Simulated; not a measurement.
# TlBr: valence-band photoemission

Wanted: projected DOS of TlBr, weighted into photoemission and X-ray emission spectra, at several levels of theory.

Calculated with an electronic-structure code; DFT, PBE, plane-wave PAW, default files, scalar-relativistic, in the first sound run; inputs show where later runs differ.

**1. The structure**

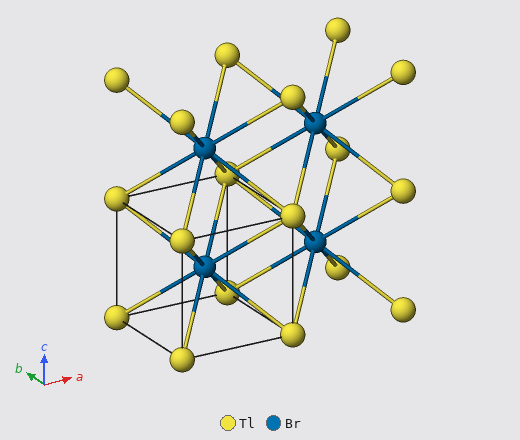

Start, viewed from a free direction; thallium yellow, bromine blue. 2×1×2 cells are drawn. Some periodic images of atoms are drawn too.

**2. The base run**

The base run gives the projected DOS, from which the spectra are built. The DOS is taken on a denser mesh than the density.

The input, input.yaml:

```yaml
crystal:
  lattice:
    - [3.98, 0.0, 0.0]
    - [0.0, 3.98, 0.0]
    - [0.0, 0.0, 3.98]
  atoms:
    - { symbol: Tl, position: [0.0, 0.0, 0.0] }
    - { symbol: Br, position: [0.5, 0.5, 0.5] }
kpoints:
  mp_grid: { grid: [8, 8, 8] }
  band_path:
    path:
      - [[0.0, 0.0, 0.0], [0.0, 0.5, 0.0], [0.5, 0.5, 0.0], [0.0, 0.0, 0.0], [0.5, 0.5, 0.5], [0.0, 0.5, 0.0]]
      - [[0.5, 0.5, 0.5], [0.5, 0.5, 0.0]]
    npoints: 15
scf:
  occupations: { method: fermi_dirac, width: 0.02 }
  n_extra_bands: 8
hamiltonian:
  xc: pbe
  pseudopotentials: { kind: paw }
output:
  forces: true
  stress: true
  dos:
    projected: true
    de: 0.05
    e_range: [-36, 12]
    nscf_kmesh: { grid: [12, 12, 12] }
  fatbands: true
```

The run is started by

```sh
> dft run input.yaml --threads 2 --pin off --max-ram 4096MiB --backend cpu --events-out ev --progress --plain --runs-dir out
```

Numbers of over 12 decimals in the logs are rounded to 6 here.

Log:

```text
scf.n_extra_bands = 8 over 10 filled bands (N_el = 20.0): the run solves 18 bands
Engine: dft, aarch64-unknown-linux-gnu
Pseudopotentials: kind: paw
Pseudopotential: Tl, paw, valence charge 13, recommended cutoff 420 eV (normal), Tl.paw
Pseudopotential: Br, paw, valence charge 7, recommended cutoff 420 eV (normal), Br.paw
Functional definition: PBE
  parameter kappa = 0.804
  parameter beta = 0.066725
  exchange = pbe_x(kappa = kappa, mu = beta*pi^2/3)
  correlation = pbe_c(beta = beta)
Crystal: 2 atoms, lattice volume = 63.045 Å³
Basis set: ecut = 420 eV, 1237 PW (Γ), exchange–correlation on 54×54×54 points (8 copies of the dense FFT grid, shifted against one another)
Bands: 18, of which v1, the nominal top of the filled ones, is band 10 counted from 1 (9 counted from 0)
Symmetry: 48 space group operations
Space group: Pm-3m (ITA 221), of the structure as read, at distance tolerance 4.0e-5 Å
k-points: 35 of 512
Non-local potential: Tl, projectors of the file, l = 0: 2, l = 1: 2, l = 2: 2, l = 3: 1
Non-local potential: Br, projectors of the file, l = 0: 2, l = 1: 2, l = 2: 2
PAW form: soft (Blöchl's): semilocal exchange-correlation on the pseudo side does not see the compensation charge
PAW one-centre angular grid: Tl, 590 points (default); XC on 64 Gauss nodes
PAW one-centre angular grid: Br, 110 points (default); XC on 64 Gauss nodes
Initial density: superposition of atomic densities (neutral atoms: chi_scale 0, normalization atom), corrected by the library's trained network
Initial wavefunctions: pseudopotential atomic-orbital guess
Functional: x = pbe(κ = 0.804, μ = 0.219515), c = pbe(β = 0.066725)
SCF iter   1: F=—  HF=-14228.994299 eV  |F-HF|=—  |Δ(HF+E_count)|=         —  Δρ=6.87e-4  dr2=4.33e-4  ethr=1.77e-3  ⟨swp⟩=7.2  Hψ=3458  notcnv=0  defer=2
preconditioner: auto → Resta (q_TF=auto, 2.253 Å⁻¹)  ε∞=2.7  [insulator: Δε(μ)=1.850 eV  Ē_g=16.212 eV  σ=0.020 eV  W_gap=1.00  n_scr=18 (ndim 8)  ℏωp=20.9 eV  f_vac=0.000  D(μ)=0.00/eV (n_scr^D=0)  ε∞_Penn≈2.7]
SCF iter   2: F=—  HF=-14228.994134 eV  |F-HF|=—  |Δ(HF+E_count)|=   1.64e-4  Δρ=7.45e-4  dr2=6.92e-4  ethr=2.16e-6  ⟨swp⟩=3.5  Hψ=1629  notcnv=0  defer=75
SCF iter   3: F=—  HF=-14228.994020 eV  |F-HF|=—  |Δ(HF+E_count)|=   1.14e-4  Δρ=4.97e-4  dr2=3.10e-4  ethr=2.16e-6  ⟨swp⟩=1.0  Hψ=528  notcnv=0  defer=75
SCF iter   4: F=—  HF=-14228.993967 eV  |F-HF|=—  |Δ(HF+E_count)|=   5.33e-5  Δρ=3.32e-4  dr2=1.40e-4  ethr=1.55e-6  ⟨swp⟩=1.0  Hψ=528  notcnv=0  defer=75
SCF iter   5: F=—  HF=-14228.993936 eV  |F-HF|=—  |Δ(HF+E_count)|=   3.05e-5  Δρ=2.14e-4  dr2=4.93e-5  ethr=7.00e-7  ⟨swp⟩=1.0  Hψ=528  notcnv=0  defer=75
SCF iter   6: F=—  HF=-14228.993979 eV  |F-HF|=—  |Δ(HF+E_count)|=   4.23e-5  Δρ=2.59e-4  dr2=6.94e-5  ethr=2.46e-7  ⟨swp⟩=2.0  Hψ=878  notcnv=0  defer=75
SCF iter   7: F=—  HF=-14228.993966 eV  |F-HF|=—  |Δ(HF+E_count)|=   1.30e-5  Δρ=1.47e-4  dr2=2.53e-5  ethr=2.46e-7  ⟨swp⟩=1.0  Hψ=538  notcnv=0  defer=75
SCF iter   8: F=—  HF=-14228.993960 eV  |F-HF|=—  |Δ(HF+E_count)|=   5.54e-6  Δρ=7.53e-5  dr2=6.62e-6  ethr=1.26e-7  ⟨swp⟩=1.0  Hψ=528  notcnv=0  defer=75
SCF iter   9: F=—  HF=-14228.993959 eV  |F-HF|=—  |Δ(HF+E_count)|=   1.49e-6  Δρ=3.38e-5  dr2=1.36e-6  ethr=3.31e-8  ⟨swp⟩=1.4  Hψ=613  notcnv=0  defer=75
SCF iter  10: F=-14228.993958 eV  HF=-14228.993958 eV  |F-HF|=4.67e-10  |Δ(HF+E_count)|=   3.61e-7  Δρ=7.58e-7  dr2=2.99e-10  ethr=5.00e-10  ⟨swp⟩=7.7  Hψ=3218  notcnv=0
SCF 1 converged in 10 iterations: F = -14228.993958 eV  dr2 = 2.99e-10
  greatest PAW one-centre occupation: 0.967 electrons in one spin orbital (limit 2), on the Tl atom at site 0 (counted from 0), in its partial waves of l = 2
NSCF: frozen V_eff on 92 k-points
NSCF: frozen V_eff on 84 k-points
SCF converged after 10 iterations
Free energy (F): -14228.993958 eV
Harris-Foulkes:  -14228.993958 eV  (|F-HF|=4.67e-10)
Internal energy: -14228.993958 eV  (E = F + TS)
E sigma→0 (E₀):  -14228.993958 eV
Fermi energy:    6.083261 eV
--- Per-component energies (eV) ---
  E_band       = -41.558766
  E_kinetic    = 464.728894
  E_local      = -1221.567137  (includes V_loc(G=0)·N_el)
  E_nonlocal   = 388.123963
  E_hartree    = 426.822747
  E_xc         = -495.611814
  E_vxc        = -245.783761  (∫ρ·V_xc dr)
  E_paw        = -12408.540015  (= ΣΔE_a)
  E_vpaw       = -280.705950  (= ΣTr[D̂ρ^β])
  E_aug_tail   = 0.000033  (compensation charges beyond the density's cutoff)
  E_ewald      = -1382.950630
  E_smearing   = -0.000000  (= −TS)
  E_closure    = -0.000000  (closes the sum)
  Σ components = -14228.993958   (vs F -14228.993958, Δ=0.00e0)
--- Forces (eV/Å), atoms counted from 1 ---
  atom   1  Tl    -0.00000000    -0.00000000     0.00000000
  atom   2  Br     0.00000000     0.00000000     0.00000000
  max |Σ_I F_I| component: 5.95e-30 eV/Å
--- Stress (GPa, compression-positive) ---
        1.228906       0.000000       0.000000
        0.000000       1.228906      -0.000000
        0.000000       0.000000       1.228906
  P = ⅓ Tr σ = 1.2289 GPa (12.289 kbar)
--- Band table (eV; the first three rows and the last of 35) ---
  k-point 0: bands = [... 6 lower, 0.5103, 3.8466, 3.8466, 3.8466, 12.1626, 12.1626, 12.3811, 12.3811, ... 4 higher]
  k-point 1: bands = [... 6 lower, 0.3747, 3.9131, 3.9131, 3.9331, 10.9158, 12.1624, 12.1624, 12.2598, ... 4 higher]
  k-point 2: bands = [... 6 lower, 0.0542, 4.0822, 4.0822, 4.2319, 9.2341, 11.6403, 11.6403, 12.5383, ... 4 higher]
  k-point 34: bands = [... 6 lower, 2.4097, 3.2295, 3.2295, 3.2295, 7.2950, 7.2950, 7.2950, 17.9620, ... 4 higher]
```

The job ended after 3.9 s (2 threads of Arm Neoverse V2, shared host; peak memory 0.32 GiB).

The column dr2 measures how far the density is from self-consistency, as an energy; F and HF (Harris–Foulkes) agree once it is small.

Numbers from this step:

| Item | Value |
| --- | --- |
| free energy | -14228.9940 eV |
| Fermi energy | 6.083 eV |
| symmetry operations | 48 |
| pressure | 1.229 GPa |
| gap on the k-mesh | 1.856 eV |
| zero of energy | valence-band maximum |
| share of occupied states in no projected shell | 0.0014 of the occupied states in the window |
| gap on the path | 1.855 eV |
| least direct gap on the path | 1.855 eV |
| valence top on path | 0 eV |

The electronic bands at the labelled points (eV, zero at the valence-band maximum; v1 is the highest filled band, c1 the lowest empty one):

```tsv
point	v4	v3	v2	v1	c1	c2	c3
Γ	-4.64	-1.31	-1.31	-1.31	7.01	7.01	7.23
X	-5.54	-0.81	-0.81	0.00	1.86	5.76	5.76
M	-3.74	-2.94	-2.94	-0.72	4.87	4.87	7.38
Γ	-4.64	-1.31	-1.31	-1.31	7.01	7.01	7.23
R	-2.75	-1.93	-1.93	-1.93	2.14	2.14	2.14
X	-5.54	-0.81	-0.81	0.00	1.86	5.76	5.76
jump to R	-2.75	-1.93	-1.93	-1.93	2.14	2.14	2.14
M	-3.74	-2.94	-2.94	-0.72	4.87	4.87	7.38
```

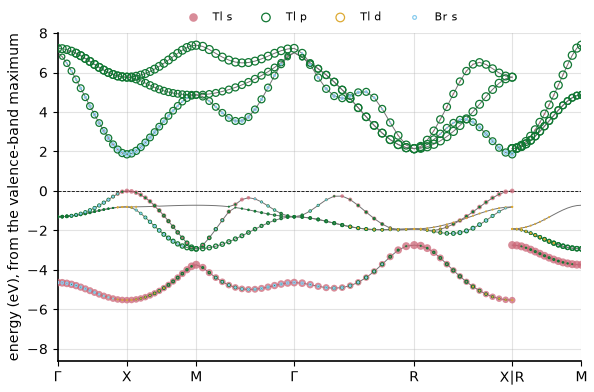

Electronic bands along the path; dots are coloured as in the legend, and their area grows with the weight.

The DOS has structure finer than the step of the table below, so its rows give means over 2 eV, whole bins alone (the curve runs from -15.2 to 12.0 eV). Peaks (eV: height): total -10.0: 71.3; Tl 5d -10.0: 70.9; Br 4p -5.0: 0.596, -2.2: 2.22, -1.0: 3.44, -0.4: 1.92; Tl 6s -5.0: 2.02, -0.4: 0.527; Tl 6p -13.5: 0.967, -2.2: 0.513, 3.7: 1.86, 6.3: 2.58.

Table of DOS by E, zero at the valence-band maximum; means over each step; values in states/eV/cell:

```tsv
E (eV)	total	Tl 5d	Br 4p	Tl 6s	Tl 6p	Br 4s
-14	1.00	0.00824	5.9e-4	0.00577	0.0959	0.889
-12	0	0	0	0	0	0
-10	5.00	4.97	0.0108	0.00159	0.00379	0.00862
-8	0	0	0	0	0	0
-6	0.288	0.00140	0.0707	0.193	0.0160	0.00620
-4	0.707	0.00188	0.133	0.487	0.0720	0.0121
-2	2.12	0.00876	1.72	0.136	0.244	0.00972
0	0.883	0.00177	0.732	0.124	0.0190	0.00213
2	0.195	1.7e-4	0.0156	0.00258	0.159	0.0122
4	1.47	0.00167	0.202	0.0281	1.12	0.0507
6	1.32	9.1e-4	0.0968	0.0182	1.12	0.00581
8	0.691	0	0.00377	2.0e-4	0.0303	2.4e-4
10	1.29	0	0.00527	0.00102	0.0177	8.9e-4
```

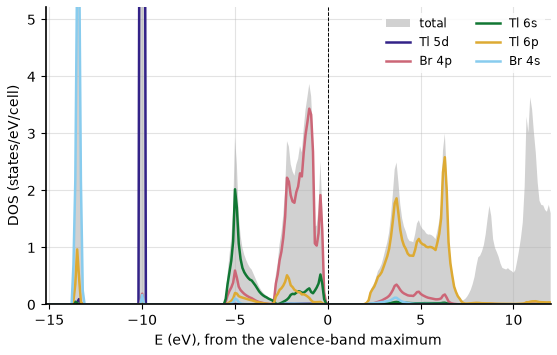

DOS, plotted against E. The peaks of deep states run off the scale.

This run's widths, added to any smearing of the DOS itself: Gaussian 0.3 eV, Lorentzian 0.2 eV. Intensity against binding energy, zero at the valence-band maximum; values in % of the maximum within 13 eV:

```tsv
binding energy (eV)	150 eV	1486.7 eV	2150 eV	5414.7 eV
0	0.771	0.543	0.466	0.429
2	4.89	3.42	2.90	2.49
4	0.772	0.619	0.614	0.917
6	0.221	0.192	0.189	0.220
8	0.493	0.481	0.480	0.484
10	99.0	99.0	99.0	99.0
12	0.636	0.536	0.534	0.567
14	1.83	0.872	0.862	1.18
```

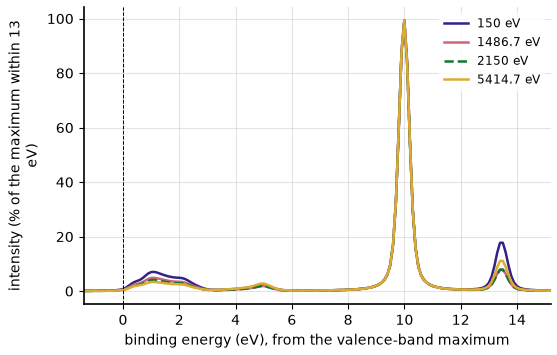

Intensity, plotted against binding energy.

Maxima picked by a test of local sharpness, so broad peaks and shoulders can be missing; peaks within 0.45 eV of a curve's cut are left out. Valence peaks, by row:

```tsv
photon energy (eV)	binding energy (eV)	height (% of the maximum within 13 eV)	main shell	its share (%)
150	13.47	18.27	Br 4s	97.79
150	9.972	100	Tl 5d	99.66
150	1.072	7.077	Br 4p	94.52
1487	13.47	8.167	Br 4s	94.65
1487	9.972	100	Tl 5d	99.82
1487	1.072	4.895	Br 4p	92.93
2150	13.47	8.059	Br 4s	94.37
2150	9.972	100	Tl 5d	99.83
2150	1.072	4.097	Br 4p	90.96
5415	13.47	11.41	Br 4s	94.98
5415	9.972	100	Tl 5d	99.79
```

The intensity has structure finer than the step of the table below, so its rows give means over 1 eV, whole bins alone (the curve runs from -15.2 to 1.40 eV). Peaks (eV: height): Br K-beta valence -1.4: 100.0; Br L3-N1 -13.5: 99.4.

Shapes are the site's partial DOS without matrix elements, which overweights lines from ligand s bands. Intensity against emission energy less the core level's binding energy, zero at the valence-band maximum; means over each step; values in % of the unpolarised maximum:

```tsv
emission energy less the core level's binding energy (eV)	Br K-beta valence	Br L3-N1
-14	1.44	57.3
-13	1.74	64.5
-12	2.14	14.4
-11	2.78	5.40
-10	3.61	3.43
-9	4.43	1.88
-8	5.86	1.19
-7	8.67	0.935
-6	14.3	1.12
-5	22.8	2.10
-4	33.0	1.14
-3	55.8	0.790
-2	88.8	1.11
-1	94.1	0.833
0	60.2	0.443
```

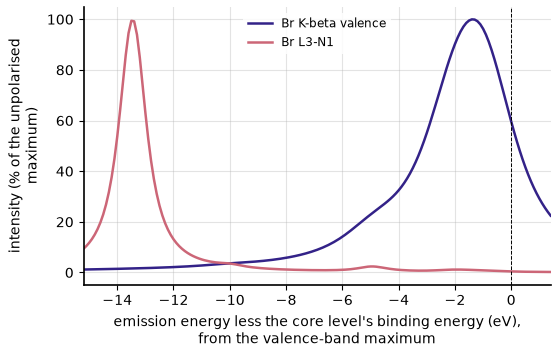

Intensity, plotted against emission energy less the core level's binding energy.

Sums over each group's atoms; left-over states aren't shared out by site. Site centres, by row:

```tsv
group	element	shell	occupied states	centre of occupied part (eV)	centre up to the window's top (eV)
Tl1	Tl	6s	1.894	-3.75	-3.306
Tl1	Tl	6p	0.9016	-4.962	3.42
Tl1	Tl	5d	9.994	-9.975	-9.966
Br2	Br	4s	1.856	-13.1	-11.9
Br2	Br	4p	5.326	-1.697	-0.9944
```

The broadened DOS, unweighted empty DOS has structure finer than the step of the table below, so its rows give means over 0.5 eV, whole bins alone (the curve runs from -0.947 to 11.5 eV). Peaks (eV: height): 3.65: 2.00, 6.25: 2.04, 8.65: 1.34, 10.95: 3.02.

The broadened DOS, unweighted empty DOS by E, zero at the valence-band maximum; means over each step:

```tsv
E (eV)	broadened DOS, unweighted empty DOS (states/eV/cell)
1.0	0
1.5	0.00162
2.0	0.0714
2.5	0.394
3.0	0.901
3.5	1.75
4.0	1.64
4.5	1.23
5.0	1.32
5.5	1.26
6.0	1.69
6.5	1.45
7.0	0.304
7.5	0.201
8.0	0.637
8.5	1.20
9.0	1.09
9.5	0.685
10.0	0.722
10.5	1.81
11.0	2.85
```

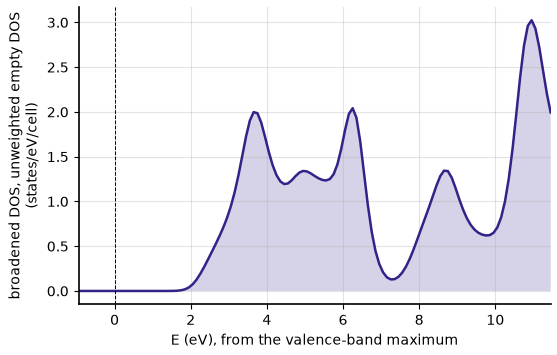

Broadened DOS, unweighted empty DOS against E.

The spectra weight each projected shell by its atomic cross section (Dirac–Hartree–Slater) and angular factor, for linear light with the analyser at 30° from the polarisation. Broadening, on top of any smearing of the DOS itself: a Gaussian of 0.3 eV and a Lorentzian of 0.2 eV plus 0 times the binding energy (full widths), Fermi edge at 77 K. Curves are cut 10 eV under the photon energy, above any shell that the free atom's threshold puts out of reach, or at the lower edge of the window: 15.2 eV at 150 eV, 15.2 eV at 1486.7 eV, 15.2 eV at 2150 eV and 15.2 eV at 5414.7 eV. Dipole terms alone, which is rough above 3 keV; no background, satellites or final-state effects.

How the area divides among the shells (%):

```tsv
shell	150 eV	1486.7 eV	2150 eV	5414.7 eV
Tl 6s	2.2	2.2	2.5	4.7
Tl 5d	67.7	78.0	79.7	77.3
Br 4s	14.0	7.0	7.0	9.7
Br 4p	15.8	12.4	10.3	7.4
```

Cross sections used, in Mb an electron:

```tsv
shell	150 eV	1486.7 eV	2150 eV	5414.7 eV
Tl 6s	0.0087	4.1e-4	2.3e-4	4.6e-5
Tl 5d	0.042	0.0032	0.0016	1.7e-4
Br 4s	0.046	0.0013	6.3e-4	9.5e-5
Br 4p	0.026	8.7e-4	3.7e-4	3.2e-5
```

At this level the gap is 1.86 eV on the path.

[end of part 1 of 3]

[Logs are printed without paths, hosts, clocks, repeated set-up lines and the standing remarks that a program may print on its own settings, such as how far it seeks lower states.]

[Hosts, paths, dates, database ids (printed as entryN), source tags and the programs' standing remarks are cut or masked in the printed files.]

[Maps of the electrostatic potential energy from the program leave out the sawtooth potential of an applied field or a dipole correction, so their vacuum need not be flat; work functions include it.]

[Peak lists hold at most the 14 tallest peaks of each spectrum; further lines can be left out.]
